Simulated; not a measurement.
## Single-point calculation, with input and output: Zn

- system: Zn (2 atoms in the cell)
- method: DFT PBE, scalar-relativistic, plane waves, PAW, no spin polarisation

The structure derives from an entry of the Crystallography Open Database. It belongs to a series of runs on one base structure; here: the second end member.

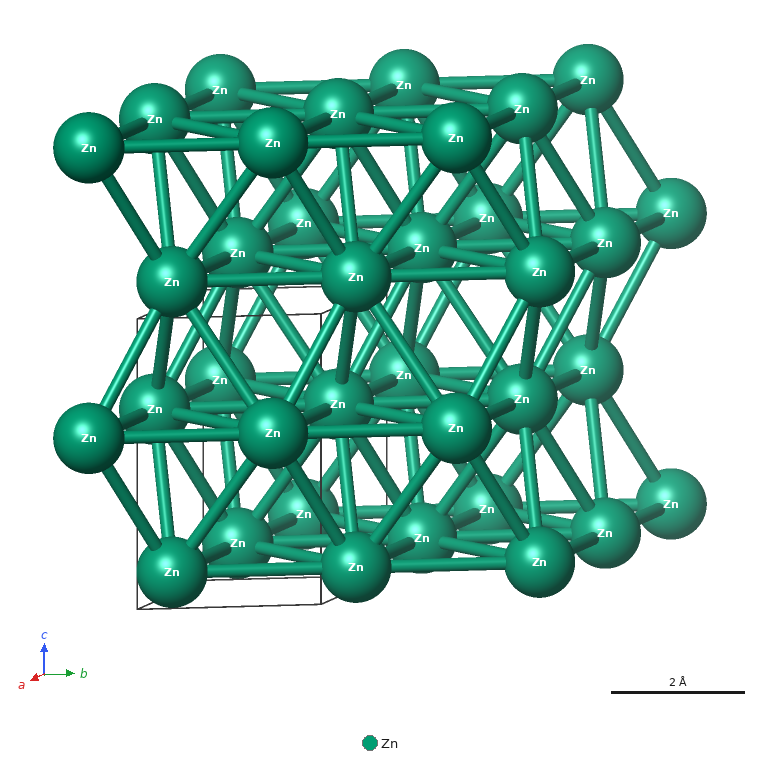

Figure 1. The structure (ball-and-stick view of the cell of the calculation, repeated 3 × 3 × 2, seen slightly off an axis).

The input
```yaml
crystal:
  lattice:
    - [2.8044709605, 0.0, 0.0]
    - [-1.4022354803, 2.428743096, 0.0]
    - [0.0, 0.0, 4.4381907708]
  atoms:
    - { symbol: Zn, position: [0.3333333333, 0.6666666667, 0.25] }
    - { symbol: Zn, position: [0.6666666667, 0.3333333333, 0.75] }
basis:
  ecutwfc: 420
kpoints:
  mp_grid: { grid: [6, 6, 4] }
hamiltonian:
  xc: pbe
scf:
  occupations: { method: gaussian, width: 0.1 }
output:
  forces: true
  stress: true
  eigenvalues: true
```

Command:
```bash
dft run input.yaml --threads 2 --pin off --max-ram 5120MiB --backend cpu --events-out ev --progress --plain --runs-dir out
```

Output
```
Engine: dft, aarch64-unknown-linux-gnu
Pseudopotentials: kind: paw
Pseudopotential: Zn, paw, valence charge 12, recommended cutoff 420 eV (normal), Zn.paw
Functional definition: PBE
  parameter kappa = 0.804
  parameter beta = 0.06672455060314922
  exchange = pbe_x(kappa = kappa, mu = beta*pi^2/3)
  correlation = pbe_c(beta = beta)
Crystal: 2 atoms, lattice volume = 30.230 Å³
Basis set: ecut = 420 eV, 591 PW (Γ), exchange–correlation on 40×40×60 points (8 copies of the dense FFT grid, shifted against one another)
Bands: 16, of which v1, the nominal top of the filled ones, is band 12 counted from 1 (11 counted from 0)
Symmetry: 24 space group operations
Space group: P63/mmc (ITA 194), of the structure as read, at distance tolerance 3.1e-5 Å
k-points: 21 of 144
Non-local potential: Zn, projectors of the file, l = 0: 2, l = 1: 2, l = 2: 3, l = 3: 1
PAW form: soft (Blöchl's): semilocal exchange-correlation on the pseudo side does not see the compensation charge
PAW one-centre angular grid: Zn, 590 points (default); XC on 64 Gauss nodes
Initial density: superposition of atomic densities (neutral atoms: chi_scale 0, normalization atom), corrected by the library's trained network
Initial wavefunctions: pseudopotential atomic-orbital guess
Functional: x = pbe(κ = 0.804, μ = 0.2195149727645171), c = pbe(β = 0.06672455060314922)
SCF iter   1: F=—  HF=-6637.928372 eV  |F-HF|=—  |Δ(HF+E_count)|=         —  Δρ=1.67e-3  dr2=7.09e-4  ethr=1.77e-3  ⟨swp⟩=5.1  Hψ=1657  notcnv=0
preconditioner: auto → none  [insulator: Δε(μ)=0.181 eV  Ē_g=12.919 eV  σ=0.100 eV  W_gap=0.67  n_scr=8 (ndim 8)  ℏωp=33.1 eV  f_vac=0.000  D(μ)=0.40/eV (n_scr^D=2)  ε∞_Penn≈7.6]
SCF iter   2: F=—  HF=-6637.928674 eV  |F-HF|=—  |Δ(HF+E_count)|=   3.01e-4  Δρ=1.11e-3  dr2=1.92e-4  ethr=2.95e-6  ⟨swp⟩=2.2  Hψ=746  notcnv=0
SCF iter   3: F=—  HF=-6637.928648 eV  |F-HF|=—  |Δ(HF+E_count)|=   2.57e-5  Δρ=4.43e-4  dr2=4.57e-5  ethr=8.00e-7  ⟨swp⟩=2.0  Hψ=573  notcnv=0
SCF iter   4: F=—  HF=-6637.928653 eV  |F-HF|=—  |Δ(HF+E_count)|=   4.86e-6  Δρ=8.98e-5  dr2=1.50e-6  ethr=1.90e-7  ⟨swp⟩=2.9  Hψ=633  notcnv=0
iter 5 did not close the SCF: its close was put off for the readings that it lacked (scf_convergence_deferred on its scf_iter line)
SCF iter   5: F=-6637.928653 eV  HF=-6637.928653 eV  |F-HF|=4.05e-9  |Δ(HF+E_count)|=   6.40e-7  Δρ=1.85e-5  dr2=3.84e-8  ethr=6.24e-9  ⟨swp⟩=2.0  Hψ=589  notcnv=0
SCF iter   6: F=-6637.928653 eV  HF=-6637.928653 eV  |F-HF|=1.11e-9  |Δ(HF+E_count)|=   1.48e-8  Δρ=3.30e-6  dr2=1.41e-9  ethr=1.60e-10  ⟨swp⟩=2.4  Hψ=1247  notcnv=0
SCF 1 converged in 6 iterations: F = -6637.928653 eV  dr2 = 1.41e-9
  greatest PAW one-centre occupation: 0.981 electrons in one spin orbital (limit 2), on the Zn atom at site 1 (counted from 0), in its partial waves of l = 2
SCF converged after 6 iterations
Free energy (F): -6637.928653 eV
Harris-Foulkes:  -6637.928653 eV  (|F-HF|=1.11e-9)
Internal energy: -6637.926658 eV  (E = F + TS)
E sigma→0 (E₀):  -6637.927656 eV
Entropy (-TS):   -0.001995 eV (-0.998 meV/atom)
Fermi energy:    11.029299 eV
--- Per-component energies (eV) ---
  E_band       = 100.337157
  E_kinetic    = 261.922005
  E_local      = -3054.646910  (includes V_loc(G=0)·N_el)
  E_nonlocal   = 1221.477148
  E_hartree    = 1280.394729
  E_xc         = -275.313101
  E_vxc        = -105.091433  (∫ρ·V_xc dr)
  E_paw        = -3649.969512  (= ΣΔE_a)
  E_vpaw       = -784.115005  (= ΣTr[D̂ρ^β])
  E_aug_tail   = -0.000679  (compensation charges beyond the density's cutoff)
  E_ewald      = -2421.790338
  E_smearing   = -0.001995  (= −TS)
  E_closure    = 0.000000  (closes the sum)
  Σ components = -6637.928653   (vs F -6637.928653, Δ=0.00e0)
--- Forces (eV/Å), atoms counted from 1 ---
  atom   1  Zn    -0.00000000     0.00000000     0.00000000
  atom   2  Zn     0.00000000    -0.00000000     0.00000000
  max |Σ_I F_I| component: 3.70e-17 eV/Å
--- Stress (GPa, compression-positive) ---
        0.449483       0.000000       0.000000
        0.000000       0.449483       0.000000
        0.000000       0.000000      -1.807142
  P = ⅓ Tr σ = -0.3027 GPa (-3.027 kbar)
--- Band table (eV; the first three rows and the last of 21) ---
  k-point 0: bands = ["0.7056", "2.7555", "3.5208", "3.5208", "3.5232", "3.6187", "3.6187", "3.6862", "3.6862", "4.1012", "4.1012", "8.3820", "10.1519", "25.4549", "25.4549", "27.4651"]
  k-point 1: bands = ["1.1959", "2.7772", "3.4686", "3.4686", "3.4849", "3.5638", "3.5638", "3.8138", "3.8138", "4.0812", "4.0812", "5.6610", "13.8403", "25.1241", "25.9355", "25.9355"]
  k-point 2: bands = ["2.4058", "2.4058", "3.4786", "3.4786", "3.4786", "3.4786", "3.6608", "3.6608", "3.9853", "3.9853", "3.9853", "3.9853", "19.1184", "19.1184", "27.1298", "27.1298"]
  k-point 20: bands = ["3.1308", "3.1308", "3.3384", "3.3384", "3.5669", "3.5669", "3.7708", "3.7708", "4.1110", "4.1110", "11.3715", "11.3715", "12.4857", "12.4857", "12.6741", "12.6741"]
```

Summary

```tsv
quantity	value
outcome	converged
space group (tolerance 0.01 Å)	P6₃/mmc (194)
electrons treated	24
free energy	−6637.9287 eV
Fermi energy	11.029 eV
gap on the k-point mesh	none (metallic)
pressure	−0.30 GPa
largest force (length of the vector)	under 0.001 eV/Å
hardware	2 threads of Arm Neoverse V1, 24 GiB of memory available, shared host
peak memory	0.26 GiB
```
